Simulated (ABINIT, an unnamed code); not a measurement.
# Excitons of InP (F-43m): kernels and approximations, part 2 of 3

Wanted: excitons and ε₂ of InP (F-43m), with cost.

ABINIT 10.8.3.22 (patched build) and the unnamed code; PBE and many-body steps on it, plane waves. Known limits of the many-body steps: not at the basis limit; exchange with frozen shells missing; mesh may overstate the screening; no spin-orbit coupling; coarse k mesh; bindings not settled in the k mesh.

So far. Step 5 (Excitons): The lowest state lies at 0.981 eV, 0.052 eV under the direct gap. Step 6 (Triplet (no exchange term)): The lowest triplet lies at 0.955 eV; without spin-orbit coupling triplets are dark, so no spectrum is read.

The database entry behind the starting cell differs from later determinations by our own check (0.1 to 0.3 % short, probably kX units), so it need not match the best structure at ambient conditions.

**7. Beyond Tamm-Dancoff**

Level of this step: Bethe-Salpeter equation on PBE with a scissors shift, plane waves, norm-conserving pseudopotentials (ABINIT).

The input, run.abi:

```
acell 3*1.0 Angstrom
rprim 
  -0.000000000000 2.930500000000 2.930500000000
  2.930500000000 -0.000000000000 2.930500000000
  2.930500000000 2.930500000000 -0.000000000000
ntypat 2
znucl 49 15
natom 2
typat 1 2
xred 
  0.000000000000 0.000000000000 0.000000000000
  0.250000000000 0.250000000000 0.250000000000
pp_dirpath "pseudos"
pseudos "In.upf, P.upf"
ecut 31
ngkpt 4 4 4
nshiftk 1
shiftk 0 0 0
kptopt 1
chksymbreak 0
istwfk *1
occopt 1
irdwfk 1
optdriver 99
bs_calctype 1
mbpt_sciss 0.324 eV
bs_loband 7
nband 11
bs_exchange_term 1
bs_coulomb_term 11
bs_coupling 1
bs_algorithm 1
bs_freq_mesh 0 5 0.05 eV
zcut 0.15 eV
ecuteps 3.6
ecutwfn 15.5
inclvkb 2
irdscr 1
indata_prefix "in"
outdata_prefix "out"
tmpdata_prefix "tmp"
```

Run with:

```console
$ abinit run.abi > log
```

Numbers of over 12 decimals in the logs are rounded to 6 here.

Output:

```text
.Version 10.8.3.22 of ABINIT. v10.8.2 released Aug 2026.

 Symmetries : space group F-4 3 m (#216); Bravais cF (face-center cubic)
[... echo of the input left out ...]
== DATASET  1 ==================================================================
-   mpi_nproc: 1, omp_nthreads: -1 (-1 if OMP is not activated)

--- !DatasetInfo
iteration_state: {dtset: 1, }
dimensions: {natom: 2, nkpt: 8, mband: 11, nsppol: 1, nspinor: 1, nspden: 1, mpw: 998, }
cutoff_energies: {ecut:  15.5, pawecutdg:  -1.0, }
electrons: {nelect:   1.80000000E+01, charge:   0.00000000E+00, occopt:   1.00000000E+00, tsmear:   1.00000000E-02, }

 Exciton: Calculation of dielectric properties by solving the Bethe-Salpeter equation
 in frequency domain and reciprocal space on a transitions basis set.
 Based on a program developed by L. Reining, V. Olevano, F. Sottile,
 S. Albrecht, and G. Onida. Incorporated in ABINIT by M. Giantomassi.

.Using double precision arithmetic ; gwpc =  8

[... cell and pseudopotentials left out ...]
--------------------------------------------------------------------------------

 ==== K-mesh for the wavefunctions ====
 Number of points in the irreducible wedge :     8
[... list of points left out ...]
 Together with 24 symmetry operations and time-reversal symmetry
 yields    64 points in the full Brillouin Zone.

 ==== Q-mesh for the screening function ====
 Number of points in the irreducible wedge :     8
[... list of points left out ...]
 Together with 24 symmetry operations and time-reversal symmetry
 yields    64 points in the full Brillouin Zone.

 vcoul_init : cutoff-mode = AUXILIARY_FUNCTION
 q-points for optical limit:   1
     1)      0.000010    0.000020    0.000030
 setmesh: FFT mesh size selected  =    24x   24x   24
[...]
q = (  1.017724  0.000000  0.000000) [r.l.u.]
 q = (  0.000000  1.017724  0.000000) [r.l.u.]
 q = (  0.000000  0.000000  1.017724) [r.l.u.]
 q = (  0.000000  0.881375  0.881375) [r.l.u.]
 q = (  0.881375  0.000000  0.881375) [r.l.u.]
 q = (  0.881375  0.881375  0.000000) [r.l.u.]
 Number of electrons calculated from density =   17.9243; Expected =   18.0000
 average of density, n =  0.052770
 r_s =    1.6539
 omega_plasma =   22.1590 [eV]

. Writing resonant excitonic Hamiltonian on file out_BSR; file size=   0.00 [Gb].
. Writing coupling excitonic Hamiltonian on file out_BSC; file size=   0.00 [Gb].
. Direct diagonalization of the full excitonic Hamiltonian, Matrix size= 768
. Using LAPACK sequential version to solve FHv = ev with H positive definite.
 First excitonic eigenvalue:    0.98 [eV].
 Last  excitonic eigenvalue:   10.83 [eV].

 GW  direct gap       1.03  0.00 [eV]
 EXC direct gap       0.98  0.00 [eV]
 EXC binding energy   0.05  0.00 [eV]

 Excitonic eigenvalues up to the GW energy gap [eV]
385 (  0.98  0.00)
386 (  0.98  0.00)
387 (  0.98  0.00)

 Macroscopic dielectric function:
 omega [eV] <KS_RPA_nlf>  <GW_RPA_nlf>  <BSE>
   0.0000  42.8291   0.0000  33.1067   0.0000  35.8603  -0.0000
   0.0500  42.9450   0.8387  33.1514   0.2918  35.9164   0.3698
   0.1000  43.2965   1.7209  33.2866   0.5910  36.0861   0.7499
[...]
0.4000  51.5162  12.2519  36.3281   3.0977  39.9433   4.0524
   0.4500  54.0534  16.5981  37.3229   3.7892  41.2179   5.0074

 Writing KS-RPA macroscopic dielectric function without local fields to file: out_RPA_NLF_MDF
 Writing GW-RPA macroscopic dielectric function without local fields to file: out_GW_NLF_MDF
 Writing EXC Macroscopic dielectric function to file: out_EXC_MDF

== END DATASET(S) ==============================================================
================================================================================

 -outvars: echo values of variables after computation  --------
           etotal      0.0000000000E+00
            nband          11
             nkpt           8
          spgroup         216
 [... the other variables as echoed above ...]

 Calculation completed.
```

Hardware: 1 MPI rank of Arm Neoverse V2, shared host.

Numbers from this step:

| Quantity | Value |
| --- | --- |
| direct gap of the transition levels | 1.033 eV |
| transitions in the window | 384 |
| lowest state | 0.98 eV |
| binding of the lowest state below the direct gap | 0.05300 eV |
| Coulomb term of one mesh cell | 0.06454 eV |

The binding is 0.82 times the screened Coulomb term of one mesh cell (0.06 eV), so it is not shown settled.

The lowest state lies at 0.980 eV, 0.053 eV under the direct gap.

**8. RPA with local fields (no direct term)**

run.abi, as its differences from that of step 7:

```diff
@@ -27,8 +27,8 @@
 bs_loband 7
-nband 11
+nband 13
 bs_exchange_term 1
-bs_coulomb_term 11
-bs_coupling 1
-bs_algorithm 1
-bs_freq_mesh 0 5 0.05 eV
+bs_coulomb_term 0
+bs_coupling 0
+bs_algorithm 2
+bs_freq_mesh 0 7 0.05 eV
 zcut 0.15 eV
@@ -38,2 +38,4 @@
 irdscr 1
+bs_haydock_niter 300
+bs_haydock_tol -0.02 0
 indata_prefix "in"
```

Run with:

```console
$ abinit run.abi > log
```

Output:

```text
.Version 10.8.3.22 of ABINIT. v10.8.2 released Aug 2026.

 Symmetries : space group F-4 3 m (#216); Bravais cF (face-center cubic)
[... echo of the input left out ...]
== DATASET  1 ==================================================================
-   mpi_nproc: 1, omp_nthreads: -1 (-1 if OMP is not activated)

--- !DatasetInfo
iteration_state: {dtset: 1, }
dimensions: {natom: 2, nkpt: 8, mband: 13, nsppol: 1, nspinor: 1, nspden: 1, mpw: 998, }
cutoff_energies: {ecut:  15.5, pawecutdg:  -1.0, }
[...]
0.0500  43.9920   0.8392  34.1424   0.2922  33.0697   0.2743
   0.1000  44.3437   1.7219  34.2778   0.5919  33.1971   0.5554
[...]
0.4000  52.5686  12.2560  37.3236   3.1011  36.0554   2.8808
   0.4500  55.1073  16.6029  38.3196   3.7931  36.9866   3.5118

== END DATASET(S) ==============================================================
================================================================================

 -outvars: echo values of variables after computation  --------
           etotal      0.0000000000E+00
            nband          13
             nkpt           8
          spgroup         216
 [... the other variables as echoed above ...]

 Calculation completed.
```

This step gave:

```yaml
direct_gap_of_the_transition_levels: 1.033 eV
transitions_in_the_window: 768
```

The ε₂ has structure finer than the step of the table below, so its rows give means over 0.5 eV, whole bins alone (the curve runs from 0 to 6.95 eV). Peaks (eV: height): BSE 1.05: 69.5, 2.75: 53.6, 4.65: 39.5; no electron-hole interaction 1.05: 69.2, 2.70: 53.9, 4.60: 42.4, 5.65: 14.1; Kohn-Sham, no shift 0.70: 69.2, 2.40: 53.1, 4.25: 41.7, 5.35: 14.2.

Mean over the three Cartesian directions of q; broadening 0.15 eV; transition window only. Limits: finite bands, cutoff and mesh; exchange with frozen shells missing; no spin-orbit coupling; coarse k mesh. ε₂ against photon energy; means over each step:

```tsv
photon energy (eV)	BSE	no electron-hole interaction	Kohn-Sham, no shift
0.5	5.27	5.78	30.9
1.0	42.3	42.9	22.0
1.5	9.93	9.21	4.27
2.0	4.33	4.68	12.2
2.5	22.5	27.2	34.4
3.0	25.5	20.3	5.64
3.5	4.31	4.53	6.69
4.0	7.70	13.1	32.6
4.5	29.7	37.6	24.0
5.0	18.5	13.6	7.02
5.5	6.17	9.21	9.83
6.0	8.41	7.86	4.90
6.5	4.08	3.03	2.55
```

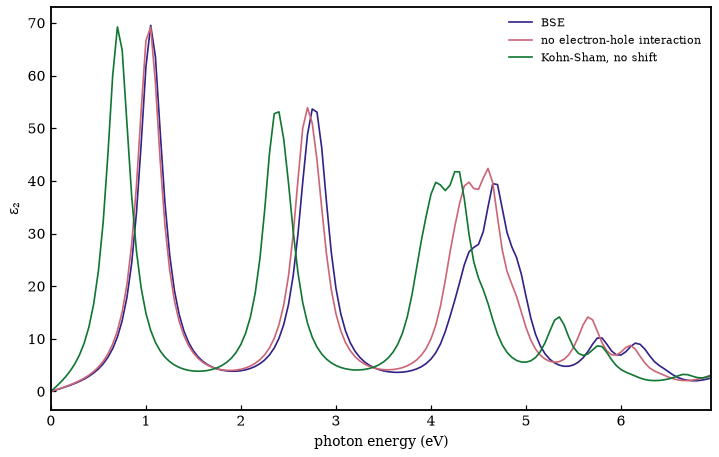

ε₂ against photon energy.

**9. Dielectric constant by perturbation theory**

This step: unnamed code; DFT, PBE, linear response to an electric field, plane waves, PAW.

The response to a uniform field gives ε∞, a yardstick for the screening that GW builds on its mesh.

The input, input.yaml:

```yaml
crystal:
  lattice:
    - [0.0, 2.9305, 2.9305]
    - [2.9305, 0.0, 2.9305]
    - [2.9305, 2.9305, 0.0]
  atoms:
    - { symbol: In, position: [0.0, 0.0, 0.0] }
    - { symbol: P, position: [0.25, 0.25, 0.25] }
kpoints:
  mp_grid: { grid: [6, 6, 6] }
hamiltonian:
  xc: pbe
scf:
  occupations: { method: fixed }
dielectric: {}
```

Run with:

```console
$ dft run input.yaml --threads 1 --pin off --max-ram 1382MiB --backend cpu --events-out ev --progress --plain --runs-dir out
```

Output:

```text
Engine: dft, aarch64-unknown-linux-gnu
Pseudopotentials: kind: paw
Pseudopotential: In, paw, valence charge 13, recommended cutoff 420 eV (normal), In.paw
Pseudopotential: P, paw, valence charge 5, recommended cutoff 420 eV (normal), P.paw
Functional definition: PBE
  parameter kappa = 0.804
  parameter beta = 0.066725
  exchange = pbe_x(kappa = kappa, mu = beta*pi^2/3)
  correlation = pbe_c(beta = beta)
[...]
site 0:
         2.52815    0.00000    0.00000
        -0.00000    2.52815    0.00000
         0.00000    0.00000    2.52815
    site 1:
        -2.52815   -0.00000   -0.00000
         0.00000   -2.52815   -0.00000
        -0.00000   -0.00000   -2.52815
  Z* charge neutrality: 2.143e-4 e pre-enforcement
  solved inside a basis spanned on kpoints, on 8×8×8 k-points transformed towards the longest dipole: ε∞ is read to err by 3.7e-2, Z* by 1.4e-2 e (field_mesh: kpoints solves on kpoints); Z* is corrected for what the basis lacks
[key lines of the parts left out:]
SCF converged after 8 iterations
Free energy (F): -6353.970341 eV
Fermi energy:    7.002334 eV
```

The job ended after 23 s (1 thread; peak memory 0.44 GiB).

The field response gives a mean ε∞ of 10.91, which the model screening below takes as its input.

**10. Model screening**

This step: ABINIT 10.8.3.22 (patched build); Bethe-Salpeter equation on PBE with a scissors shift, plane waves, norm-conserving pseudopotentials.

run.abi, as its differences from that of step 8:

```diff
@@ -29,3 +29,3 @@
 bs_exchange_term 1
-bs_coulomb_term 0
+bs_coulomb_term 21
 bs_coupling 0
@@ -37,3 +37,4 @@
 inclvkb 2
-irdscr 1
+mdf_epsinf 10.91
+irdden 1
 bs_haydock_niter 300
```

Run with:

```console
$ abinit run.abi > log
```

Output:

```text
.Version 10.8.3.22 of ABINIT. v10.8.2 released Aug 2026.

 Symmetries : space group F-4 3 m (#216); Bravais cF (face-center cubic)
[... echo of the input left out ...]
== DATASET  1 ==================================================================
-   mpi_nproc: 1, omp_nthreads: -1 (-1 if OMP is not activated)

--- !DatasetInfo
iteration_state: {dtset: 1, }
dimensions: {natom: 2, nkpt: 8, mband: 13, nsppol: 1, nspinor: 1, nspden: 1, mpw: 998, }
cutoff_energies: {ecut:  15.5, pawecutdg:  -1.0, }
[...]
0.0500  43.9920   0.8392  34.1424   0.2922  42.8923   0.6577
   0.1000  44.3437   1.7219  34.2778   0.5919  43.1796   1.3429
[...]
0.4000  52.5686  12.2560  37.3236   3.1011  49.9258   8.4894
   0.4500  55.1073  16.6029  38.3196   3.7931  52.1825  11.0625

== END DATASET(S) ==============================================================
================================================================================

 -outvars: echo values of variables after computation  --------
           etotal      0.0000000000E+00
            nband          13
             nkpt           8
          spgroup         216
 [... the other variables as echoed above ...]

 Calculation completed.
```

Numbers from this step:

| Quantity | Value |
| --- | --- |
| direct gap of the transition levels | 1.033 eV |
| transitions in the window | 768 |
| Coulomb term of one mesh cell | 0.2538 eV |

**11. Empty states on the mesh, 4×4×4 mesh, 23 bands**

This step: DFT, PBE, plane waves, norm-conserving pseudopotentials.

The input, run.abi:

```
acell 3*1.0 Angstrom
rprim 
  -0.000000000000 2.930500000000 2.930500000000
  2.930500000000 -0.000000000000 2.930500000000
  2.930500000000 2.930500000000 -0.000000000000
ntypat 2
znucl 49 15
natom 2
typat 1 2
xred 
  0.000000000000 0.000000000000 0.000000000000
  0.250000000000 0.250000000000 0.250000000000
pp_dirpath "pseudos"
pseudos "In.upf, P.upf"
ecut 31
ngkpt 4 4 4
nshiftk 1
shiftk 0.11 0.21 0.31
kptopt 3
chksymbreak 0
iscf -2
irdden 1
istwfk *1
nband 23
nbdbuf 4
tolwfr 1e-09
nstep 60
prtvol 0
indata_prefix "in"
outdata_prefix "out"
tmpdata_prefix "tmp"
```

Run with:

```console
$ abinit run.abi > log
```

Output:

```text
.Version 10.8.3.22 of ABINIT. v10.8.2 released Aug 2026.

 Symmetries : space group F-4 3 m (#216); Bravais cF (face-center cubic)
[... echo of the input left out ...]
== DATASET  1 ==================================================================
-   mpi_nproc: 1, omp_nthreads: -1 (-1 if OMP is not activated)

--- !DatasetInfo
iteration_state: {dtset: 1, }
dimensions: {natom: 2, nkpt: 64, mband: 23, nsppol: 1, nspinor: 1, nspden: 1, mpw: 2815, }
cutoff_energies: {ecut:  31.0, pawecutdg:  -1.0, }
[...]
-0.35941   -0.35909   -0.35906   -0.35375   -0.35368   -0.25703    0.14143    0.15963
   0.16233    0.21050    0.31101    0.31866    0.32103    0.48969    0.49417    0.50792
   0.57608    0.58157    0.59549    0.69310    0.93065    0.93740    0.95280
 prteigrs : prtvol=0 or 1, do not print more k-points.

== END DATASET(S) ==============================================================
================================================================================

 -outvars: echo values of variables after computation  --------
            nband          23
             nkpt          64
          spgroup         216
 [... the other variables as echoed above ...]

 Calculation completed.
```

Numbers from this step:

```
gap                                                           : 1.311 eV
k of the valence top                                          : 0.0275, 0.0525, 0.0775
k of the conduction bottom                                    : 0.0275, 0.0525, 0.0775
least direct gap                                              : 1.311 eV
k points computed                                             : 64
lowest point of the top converged band, above the valence top : 11.79 eV
```

On this mesh the gap is 1.311 eV.

**12. Shifted k mesh (4×4×4)**

This step: Bethe-Salpeter equation on PBE with a scissors shift, plane waves, norm-conserving pseudopotentials.

run.abi, as its differences from that of step 11:

```diff
@@ -20,10 +20,23 @@
 chksymbreak 0
-iscf -2
+istwfk *1
+occopt 1
+irdwfk 1
+optdriver 99
+bs_calctype 1
+mbpt_sciss 0.324 eV
+bs_loband 7
+nband 13
+bs_exchange_term 1
+bs_coulomb_term 21
+bs_coupling 0
+bs_algorithm 2
+bs_freq_mesh 0 8 0.05 eV
+zcut 0.15 eV
+ecuteps 3
+ecutwfn 15.5
+inclvkb 2
+mdf_epsinf 10.91
 irdden 1
-istwfk *1
-nband 23
-nbdbuf 4
-tolwfr 1e-09
-nstep 60
-prtvol 0
+bs_haydock_niter 300
+bs_haydock_tol -0.02 0
 indata_prefix "in"
```

Run with:

```console
$ abinit run.abi > log
```

Output:

```text
.Version 10.8.3.22 of ABINIT. v10.8.2 released Aug 2026.

 Symmetries : space group F-4 3 m (#216); Bravais cF (face-center cubic)
[... echo of the input left out ...]
== DATASET  1 ==================================================================
-   mpi_nproc: 1, omp_nthreads: -1 (-1 if OMP is not activated)

--- !DatasetInfo
iteration_state: {dtset: 1, }
dimensions: {natom: 2, nkpt: 64, mband: 13, nsppol: 1, nspinor: 1, nspden: 1, mpw: 1002, }
cutoff_energies: {ecut:  15.5, pawecutdg:  -1.0, }
[...]
0.0500  13.8615   0.0318  12.5635   0.0197  14.2710   0.0335
   0.1000  13.8769   0.0640  12.5731   0.0395  14.2873   0.0674
[...]
0.4000  14.2026   0.2869  12.7731   0.1692  14.6295   0.2981
   0.4500  14.3013   0.3341  12.8322   0.1942  14.7326   0.3458

== END DATASET(S) ==============================================================
================================================================================

 -outvars: echo values of variables after computation  --------
           etotal      0.0000000000E+00
            nband          13
             nkpt          64
          spgroup         216
 [... the other variables as echoed above ...]

 Calculation completed.
```

This step gave:

- direct gap of the transition levels: 1.634 eV
- transitions in the window: 768
- Coulomb term of one mesh cell: 0.2538 eV

**13. Empty states on the mesh, 6×6×6 mesh, 23 bands**

This step: DFT, PBE, plane waves, norm-conserving pseudopotentials.

The input, run.abi:

```
acell 3*1.0 Angstrom
rprim 
  -0.000000000000 2.930500000000 2.930500000000
  2.930500000000 -0.000000000000 2.930500000000
  2.930500000000 2.930500000000 -0.000000000000
ntypat 2
znucl 49 15
natom 2
typat 1 2
xred 
  0.000000000000 0.000000000000 0.000000000000
  0.250000000000 0.250000000000 0.250000000000
pp_dirpath "pseudos"
pseudos "In.upf, P.upf"
ecut 31
ngkpt 6 6 6
nshiftk 1
shiftk 0.11 0.21 0.31
kptopt 3
chksymbreak 0
iscf -2
irdden 1
istwfk *1
nband 23
nbdbuf 4
tolwfr 1e-09
nstep 60
prtvol 0
indata_prefix "in"
outdata_prefix "out"
tmpdata_prefix "tmp"
```

Run with:

```console
$ abinit run.abi > log
```

Output:

```text
.Version 10.8.3.22 of ABINIT. v10.8.2 released Aug 2026.

 Symmetries : space group F-4 3 m (#216); Bravais cF (face-center cubic)
[... echo of the input left out ...]
== DATASET  1 ==================================================================
-   mpi_nproc: 1, omp_nthreads: -1 (-1 if OMP is not activated)

--- !DatasetInfo
iteration_state: {dtset: 1, }
dimensions: {natom: 2, nkpt: 216, mband: 23, nsppol: 1, nspinor: 1, nspden: 1, mpw: 2818, }
cutoff_energies: {ecut:  31.0, pawecutdg:  -1.0, }
[...]
-0.35928   -0.35914   -0.35912   -0.35372   -0.35370   -0.25806    0.15167    0.16225
   0.16347    0.20189    0.31294    0.31645    0.31753    0.48457    0.50198    0.50917
   0.57661    0.57920    0.58633    0.68402    0.94623    0.94914    0.95708
 prteigrs : prtvol=0 or 1, do not print more k-points.

== END DATASET(S) ==============================================================
================================================================================

 -outvars: echo values of variables after computation  --------
            nband          23
             nkpt         216
          spgroup         216
 [... the other variables as echoed above ...]

 Calculation completed.
```

Numbers from this step:

```yaml
gap: 1.045 eV
k_of_the_valence_top: 0.0183, 0.035, 0.0517
k_of_the_conduction_bottom: 0.0183, 0.035, 0.0517
least_direct_gap: 1.045 eV
k_points_computed: 216
lowest_point_of_the_top_converged_band_above_the_valence_top: 11.51 eV
```

On this mesh the gap is 1.045 eV.

[end of part 2 of 3]

[Paths, hosts, dates, memory and timing lines, banners, echoed tables and standing remarks are left out of the program output.]

[Logs are printed without paths, hosts, clocks, repeated set-up lines and the standing remarks that a program may print on its own settings, such as how far it seeks lower states.]

[Runs of the session that timed out or met a known fault of the program may be left out.]

[Hosts, paths, dates, database ids (printed as entryN), source tags and the programs' standing remarks are cut or masked in the printed files.]

[G0W0 gaps are taken among the corrected bands and points alone; a level outside them can change the order at an edge.]

[Where the unnamed code stands beside ABINIT at settings called matched, ABINIT's density can come from a denser mesh and the files from another edition; pairs whose starting gaps differed by over 0.03 eV were left out, so agreement reads better than it is.]
